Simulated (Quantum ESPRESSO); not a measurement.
## Run report: InBi, relaxation of cell and atoms (part 1 of 2)

- system: InBi (P4/nmm, 4 atoms in the cell)
- method: Kohn-Sham DFT of a periodic cell, rev-vdW-DF2, PseudoDojo 0.4.1 SR PBE standard, no spin polarisation (Quantum ESPRESSO 7.5)

The structure derives from an entry of the Crystallography Open Database.

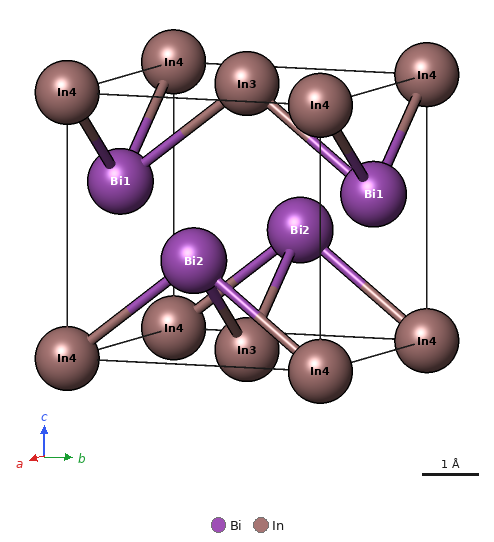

Fig. 1: The structure as given in the input (ball-and-stick view of the cell of the calculation, seen slightly off an axis; atoms are numbered from 1 in the order of the input). An atom can appear more than once, as a periodic image. Near neighbours in the periodic cell (some may lie outside the picture): Bi has 4 In at 3.12 Å; In has 4 Bi at 3.12 Å.

### The input
```
&CONTROL
  calculation = 'vc-relax'
  prefix = 'pwscf'
  outdir = './tmp'
  pseudo_dir = './pseudo'
  tprnfor = .true.
  tstress = .true.
  disk_io = 'low'
  nstep = 40
  forc_conv_thr = 0.0004
  etot_conv_thr = 1d-05
/
&SYSTEM
  ibrav = 0
  nat = 4
  ntyp = 2
  ecutwfc = 70
  nbnd = 38
  input_dft = 'vdw-df2-b86r'
  occupations = 'smearing'
  smearing = 'fd'
  degauss = 0.00367493
/
&ELECTRONS
  conv_thr = 8d-10
  electron_maxstep = 120
  mixing_beta = 0.5
/
&IONS
  ion_dynamics = 'bfgs'
/
&CELL
  cell_dynamics = 'bfgs'
  press = 0
  press_conv_thr = 0.3
/
ATOMIC_SPECIES
Bi   208.9804 Bi.upf
In   114.8180 In.upf
CELL_PARAMETERS bohr
   9.3709628794    0.0000000000    0.0000000000
   0.0000000000    9.3709628794    0.0000000000
   0.0000000000    0.0000000000    9.1455185527
ATOMIC_POSITIONS bohr
Bi     4.6854814397    0.0000000000    5.5623043838
Bi     0.0000000000    4.6854814397    3.5832141690
In     4.6854814397    4.6854814397    0.0000000000
In     0.0000000000    0.0000000000    0.0000000000
K_POINTS automatic
3 3 3 0 0 0
```

Machine: 1 thread of AMD EPYC (Zen 3), 24 GiB of memory available, shared host.

Run as:
```bash
OMP_NUM_THREADS=1 pw.x -in pw.in > pw.out
```

### Log
```
This program is part of the open-source Quantum ESPRESSO suite
     for quantum simulation of materials; please cite
         "P. Giannozzi et al., J. Phys.:Condens. Matter 21 395502 (2009);
         "P. Giannozzi et al., J. Phys.:Condens. Matter 29 465901 (2017);
         "P. Giannozzi et al., J. Chem. Phys. 152 154105 (2020);
          URL
     in publications or presentations arising from this work. More details at

     IMPORTANT: XC functional enforced from input :
     Exchange-correlation= VDW-DF2-B86R
                           (   1   4  26   0   2   0   0)
     Any further DFT definition will be discarded
     Please, verify this is what you really want

     Message from routine setup:
     using ibrav=0 with symmetry is DISCOURAGED, use correct ibrav instead

     G-vector sticks info
     --------------------
     sticks:   dense  smooth     PW     G-vecs:    dense   smooth      PW
     Sum        1941    1941    545                63517    63517    9121

     Using Slab Decomposition

     bravais-lattice index     =            0
     lattice parameter (alat)  =       9.3710  a.u.
     unit-cell volume          =     803.1132 (a.u.)^3
     number of atoms/cell      =            4
     number of atomic types    =            2
     number of electrons       =        56.00
     number of Kohn-Sham states=           38
     kinetic-energy cutoff     =      70.0000  Ry
     charge density cutoff     =     280.0000  Ry
     scf convergence threshold =      8.0E-10
     mixing beta               =       0.5000
     number of iterations used =            8  plain     mixing
     energy convergence thresh.=      1.0E-05
     force convergence thresh. =      4.0E-04
     press convergence thresh. =      3.0E-01
     Exchange-correlation= VDW-DF2-B86R
                           (   1   4  26   0   2   0   0)
     nstep                     =           40

     celldm(1)=   9.370963  celldm(2)=   0.000000  celldm(3)=   0.000000
     celldm(4)=   0.000000  celldm(5)=   0.000000  celldm(6)=   0.000000

     crystal axes: (cart. coord. in units of alat)
               a(1) = (   1.000000   0.000000   0.000000 )
               a(2) = (   0.000000   1.000000   0.000000 )
               a(3) = (   0.000000   0.000000   0.975942 )

     reciprocal axes: (cart. coord. in units 2 pi/alat)
               b(1) = (  1.000000  0.000000  0.000000 )
               b(2) = (  0.000000  1.000000  0.000000 )
               b(3) = (  0.000000  0.000000  1.024651 )

     PseudoPot. # 1 for Bi read from file:
     Bi.upf
     Pseudo is Norm-conserving + core correction, Zval = 15.0
     Generated using ONCVPSP code by D. R. Hamann
     Using radial grid of 1490 points,  6 beta functions with:
                l(1) =   0
                l(2) =   0
                l(3) =   1
                l(4) =   1
                l(5) =   2
                l(6) =   2

     PseudoPot. # 2 for In read from file:
     In.upf
     Pseudo is Norm-conserving + core correction, Zval = 13.0
     Generated using ONCVPSP code by D. R. Hamann
     Using radial grid of 1964 points,  6 beta functions with:
                l(1) =   0
                l(2) =   0
                l(3) =   1
                l(4) =   1
                l(5) =   2
                l(6) =   2

     atomic species   valence    mass     pseudopotential
     Bi               15.00   208.98040     Bi( 1.00)
     In               13.00   114.81800     In( 1.00)

     16 Sym. Ops., with inversion, found ( 8 have fractional translation)

   Cartesian axes

     site n.     atom                  positions (alat units)
         1        Bi     tau(   1) = (   0.5000000   0.0000000   0.5935681  )
         2        Bi     tau(   2) = (   0.0000000   0.5000000   0.3823742  )
         3        In     tau(   3) = (   0.5000000   0.5000000   0.0000000  )
         4        In     tau(   4) = (   0.0000000   0.0000000   0.0000000  )

     number of k points=     6  Fermi-Dirac smearing, width (Ry)=  0.0037
                       cart. coord. in units 2pi/alat
        k(    1) = (   0.0000000   0.0000000   0.0000000), wk =   0.0740741
        k(    2) = (   0.0000000   0.0000000   0.3415503), wk =   0.1481481
        k(    3) = (   0.0000000   0.3333333   0.0000000), wk =   0.2962963
        k(    4) = (   0.0000000   0.3333333   0.3415503), wk =   0.5925926
        k(    5) = (   0.3333333   0.3333333   0.0000000), wk =   0.2962963
        k(    6) = (   0.3333333   0.3333333   0.3415503), wk =   0.5925926

     Dense  grid:    63517 G-vectors     FFT dimensions: (  50,  50,  50)

     Initial potential from superposition of free atoms

     starting charge      55.9905, renormalised to      56.0000

     %%%%%%%%%%%%%%%%%%%%%%%%%%%%%%%%%%%%%%%%%%%%%%%%%%%%%%%%%%%%%%%%%%%%%%%%
     %                                                                      %
     % You are using vdW-DF, which was implemented by the Thonhauser group. %
     % Please cite the following two papers that made this development      %
     % possible and the two reviews that describe the various versions:     %
     %                                                                      %
     %   T. Thonhauser et al., PRL 115, 136402 (2015).                      %
     %   T. Thonhauser et al., PRB 76, 125112 (2007).                       %
     %   K. Berland et al., Rep. Prog. Phys. 78, 066501 (2015).             %
     %   D.C. Langreth et al., J. Phys.: Condens. Matter 21, 084203 (2009). %
     %                                                                      %
     % If you are calculating stress with vdW-DF, please also cite:         %
     %                                                                      %
     %   R. Sabatini et al., J. Phys.: Condens. Matter 24, 424209 (2012).   %
     %                                                                      %
     %%%%%%%%%%%%%%%%%%%%%%%%%%%%%%%%%%%%%%%%%%%%%%%%%%%%%%%%%%%%%%%%%%%%%%%%

     %%%%%%%%%%%%%%%%%%%%%%%%%%%%%%%%%%%%%%%%%%%%%%%%%%%%%%%%%%%%%%%%%%%%%%%%
     %                                                                      %
     %  vdW-DF NEWS:                                                        %
     %                                                                      %
     %  * vdW-DF3 is now available. DOI: 10.1021/acs.jctc.0c00471           %
     %    use with input_dft = 'vdW-DF3-opt1' or 'vdW-DF3-opt2'             %
     %                                                                      %
     %  * Unscreened and range-separated hybrid vdW-DF-cx functionals       %
     %    DOI: 10.1063/1.4986522 and 10.1088/1361-648X/ac2ad2               %
     %    use with input_dft = 'vdW-DF-cx0'    and 'vdW-DF-ahcx'            %
     %  * Unscreened and range-separated hybrid vdW-DF2-b86r functionals    %
     %    DOI: 10.1063/1.4986522 and DOI: 10.1103/PhysRevX.12.041003        %
     %    use with input_dft = 'vdW-DF2-br0' and 'vdW-DF2-ahbr'             %
     %                                                                      %
     %%%%%%%%%%%%%%%%%%%%%%%%%%%%%%%%%%%%%%%%%%%%%%%%%%%%%%%%%%%%%%%%%%%%%%%%

     Starting wfcs are   36 randomized atomic wfcs +    2 random wfcs

     Self-consistent Calculation

     iteration #  1     ecut=    70.00 Ry     beta= 0.50
     Davidson diagonalization with overlap
     ethr =  1.00E-02,  avg # of iterations =  4.7

     Threshold (ethr) on eigenvalues was too large:
     Diagonalizing with lowered threshold

     Davidson diagonalization with overlap
     ethr =  4.22E-05,  avg # of iterations =  6.7

     total energy              =    -594.08538743 Ry
     estimated scf accuracy    <       0.02471409 Ry

     iteration #  2     ecut=    70.00 Ry     beta= 0.50
     Davidson diagonalization with overlap
     ethr =  4.41E-05,  avg # of iterations =  2.0

     total energy              =    -594.08865033 Ry
     estimated scf accuracy    <       0.00189675 Ry

     iteration #  3     ecut=    70.00 Ry     beta= 0.50
     Davidson diagonalization with overlap
     ethr =  3.39E-06,  avg # of iterations =  2.2

     total energy              =    -594.08891151 Ry
     estimated scf accuracy    <       0.00023073 Ry

     iteration #  4     ecut=    70.00 Ry     beta= 0.50
     Davidson diagonalization with overlap
     ethr =  4.12E-07,  avg # of iterations =  2.7

     total energy              =    -594.08893492 Ry
     estimated scf accuracy    <       0.00002856 Ry

     iteration #  5     ecut=    70.00 Ry     beta= 0.50
     Davidson diagonalization with overlap
     ethr =  5.10E-08,  avg # of iterations =  3.7

     total energy              =    -594.08893977 Ry
     estimated scf accuracy    <       0.00000122 Ry

     iteration #  6     ecut=    70.00 Ry     beta= 0.50
     Davidson diagonalization with overlap
     ethr =  2.17E-09,  avg # of iterations =  3.7

     total energy              =    -594.08894013 Ry
     estimated scf accuracy    <       0.00000010 Ry

     iteration #  7     ecut=    70.00 Ry     beta= 0.50
     Davidson diagonalization with overlap
     ethr =  1.77E-10,  avg # of iterations =  2.5

     total energy              =    -594.08894015 Ry
     estimated scf accuracy    <          7.4E-09 Ry

     iteration #  8     ecut=    70.00 Ry     beta= 0.50
     Davidson diagonalization with overlap
     ethr =  1.32E-11,  avg # of iterations =  3.0

     total energy              =    -594.08894015 Ry
     estimated scf accuracy    <          2.1E-09 Ry

     iteration #  9     ecut=    70.00 Ry     beta= 0.50
     Davidson diagonalization with overlap
     ethr =  3.70E-12,  avg # of iterations =  2.2

     End of self-consistent calculation

          k = 0.0000 0.0000 0.0000 (  7977 PWs)   bands (ev):

   -12.2253 -12.2067 -12.1707 -12.1707 -12.1703 -12.1703 -12.1667 -12.1531
   -12.1493 -12.1090  -4.1941  -4.1913  -4.1154  -4.0916  -4.0916  -4.0198
    -4.0198  -3.9920  -3.9677  -3.8716  -1.8235   0.7369   5.8268   7.0781
     7.0781   7.5803   8.3672  11.1223  11.4492  11.4492  13.6596  13.6596
    13.9157  14.2721  16.5895  16.6360  16.6360  16.8636

          k = 0.0000 0.0000 0.3416 (  7936 PWs)   bands (ev):

   -12.2243 -12.2054 -12.1713 -12.1713 -12.1702 -12.1702 -12.1633 -12.1536
   -12.1458 -12.1097  -4.1916  -4.1905  -4.1057  -4.1049  -4.1049  -4.0248
    -4.0248  -3.9840  -3.9680  -3.8716  -1.3811   0.3023   4.3923   7.8724
     7.8724   7.8944   9.6833  10.1151  10.1151  11.5506  11.9153  13.5830
    13.5830  15.1033  16.1478  16.1478  16.8624  17.3841

          k = 0.0000 0.3333 0.0000 (  7963 PWs)   bands (ev):

   -12.2115 -12.1933 -12.1854 -12.1840 -12.1795 -12.1639 -12.1558 -12.1470
   -12.1419 -12.1255  -4.1365  -4.1176  -4.0969  -4.0830  -4.0733  -4.0464
    -4.0377  -4.0210  -4.0078  -3.9579  -1.2655   0.0365   5.6503   5.8316
     7.8404   8.4676   9.0031   9.8360  11.2761  11.8567  12.4622  13.2784
    14.3346  15.4278  15.8033  16.0306  17.4194  17.9513

          k = 0.0000 0.3333 0.3416 (  7938 PWs)   bands (ev):

   -12.2117 -12.1931 -12.1850 -12.1845 -12.1786 -12.1638 -12.1558 -12.1459
   -12.1397 -12.1253  -4.1392  -4.1174  -4.1143  -4.0837  -4.0728  -4.0554
    -4.0441  -4.0120  -4.0057  -3.9573  -0.8785   0.0452   4.3064   5.5796
     8.4248   8.5487   9.5966   9.9395  10.1158  12.1994  12.5423  13.4201
    13.9548  14.4496  14.7374  16.6456  19.1386  19.3064

          k = 0.3333 0.3333 0.0000 (  7932 PWs)   bands (ev):

   -12.1970 -12.1917 -12.1836 -12.1775 -12.1730 -12.1698 -12.1664 -12.1501
   -12.1378 -12.1368  -4.1375  -4.1368  -4.1324  -4.0836  -4.0653  -4.0318
    -4.0200  -4.0130  -4.0124  -3.9557  -0.8203  -0.0856   4.4809   4.9678
     8.6141   8.8292   9.4961  10.8382  10.9278  11.3627  12.8727  13.0327
    13.9035  14.4070  14.4492  17.2587  18.0454  19.7592

          k = 0.3333 0.3333 0.3416 (  7953 PWs)   bands (ev):

   -12.1973 -12.1929 -12.1836 -12.1758 -12.1754 -12.1694 -12.1670 -12.1503
   -12.1358 -12.1346  -4.1638  -4.1571  -4.1344  -4.0793  -4.0644  -4.0356
    -4.0184  -4.0139  -4.0031  -3.9485  -0.4853   0.0324   4.6832   5.2022
     6.6577   7.6072   7.9190   9.4164  12.0229  13.3033  14.2516  14.5792
    14.7965  15.8741  16.3623  17.1388  18.3614  18.7866

     the Fermi energy is    10.1353 ev

!    total energy              =    -594.08894015 Ry
     estimated scf accuracy    <          1.7E-11 Ry
     smearing contrib. (-TS)   =      -0.00243213 Ry
     internal energy E=F+TS    =    -594.08650802 Ry

     The total energy is F=E-TS. E is the sum of the following terms:
     one-electron contribution =    -165.89806549 Ry
     hartree contribution      =     122.51388287 Ry
     xc contribution           =    -166.78274921 Ry
     ewald contribution        =    -383.91957619 Ry

     convergence has been achieved in   9 iterations

     Forces acting on atoms (cartesian axes, Ry/au):

     atom    1 type  1   force =     0.00000000    0.00000000    0.00170282
     atom    2 type  1   force =     0.00000000    0.00000000   -0.00170282
     atom    3 type  2   force =     0.00000000    0.00000000    0.00000000
     atom    4 type  2   force =     0.00000000    0.00000000    0.00000000

     Total force =     0.002408     Total SCF correction =     0.000000

     Computing stress (Cartesian axis) and pressure

          total   stress  (Ry/bohr**3)                   (kbar)     P=       11.62
   0.00014439   0.00000000   0.00000000           21.24        0.00        0.00
   0.00000000   0.00014439   0.00000000            0.00       21.24        0.00
   0.00000000   0.00000000  -0.00005171            0.00        0.00       -7.61

     BFGS Geometry Optimization
     Energy error            =      8.9E-04 Ry
     Gradient error          =      1.7E-03 Ry/Bohr
     Cell gradient error     =      2.1E+01 kbar

     number of scf cycles    =   1
     number of bfgs steps    =   0

     enthalpy           new  =    -594.0889401528 Ry

     new trust radius        =       0.0204591652 bohr
     new conv_thr            =       0.0000000008 Ry

     new unit-cell volume =    807.87582 a.u.^3 (   119.71485 Ang^3 )
     density =      8.98268 g/cm^3

CELL_PARAMETERS (bohr)
   9.404789121   0.000000000   0.000000000
   0.000000000   9.404789121   0.000000000
   0.000000000   0.000000000   9.133694623

ATOMIC_POSITIONS (bohr)
Bi               4.7023945605        0.0000000000        5.5568136839
Bi               0.0000000000        4.7023945605        3.5768809389
In               4.7023945605        4.7023945605        0.0000000000
In               0.0000000000        0.0000000000        0.0000000000

     NEW-OLD atomic charge density approx. for the potential
     New effective cutoffs (rho, wfc):  280.61   70.13

     Self-consistent Calculation

     iteration #  1     ecut=    70.00 Ry     beta= 0.50
     Davidson diagonalization with overlap
     ethr =  1.00E-06,  avg # of iterations =  5.2

     Threshold (ethr) on eigenvalues was too large:
     Diagonalizing with lowered threshold

     Davidson diagonalization with overlap
     ethr =  9.44E-09,  avg # of iterations =  2.8

     total energy              =    -594.08976891 Ry
     estimated scf accuracy    <       0.00000509 Ry

[... 83 further cycles ...]
     iteration #  4     ecut=    70.00 Ry     beta= 0.50
     Davidson diagonalization with overlap
     ethr =  1.00E-13,  avg # of iterations =  3.3

     End of self-consistent calculation

          k = 0.0000 0.0000 0.0000 (  7977 PWs)   bands (ev):

   -12.4500 -12.4324 -12.3859 -12.3743 -12.3743 -12.3692 -12.3692 -12.3634
   -12.3456 -12.3414  -4.3500  -4.3358  -4.2734  -4.2540  -4.2540  -4.1991
    -4.1991  -4.1772  -4.1615  -4.0835  -1.9244   0.4828   6.0540   6.7652
     6.7652   7.0555   8.3795  10.9454  10.9454  10.9604  13.8339  13.8339
    13.8646  14.3993  15.8593  16.1672  16.5709  16.5709

          k = 0.0000 0.0000 0.3564 (  7936 PWs)   bands (ev):

   -12.4490 -12.4312 -12.3861 -12.3759 -12.3759 -12.3693 -12.3693 -12.3582
   -12.3463 -12.3357  -4.3405  -4.3360  -4.2702  -4.2702  -4.2610  -4.2061
    -4.2061  -4.1645  -4.1620  -4.0834  -1.4607   0.2029   4.1866   7.4480
     7.6185   7.6185   9.4444  10.0261  10.0261  11.4614  11.5476  12.9818
    12.9818  14.7783  15.6640  15.6640  16.7468  16.7642

          k = 0.0000 0.3240 0.0000 (  7963 PWs)   bands (ev):
```

Time and hardware: the rev-vdW-DF2 cell relaxation behind this (4 atoms in its input) took 5.4 min of wall time on one thread of AMD EPYC 7B13 (Zen 3). The machine was shared with other jobs.
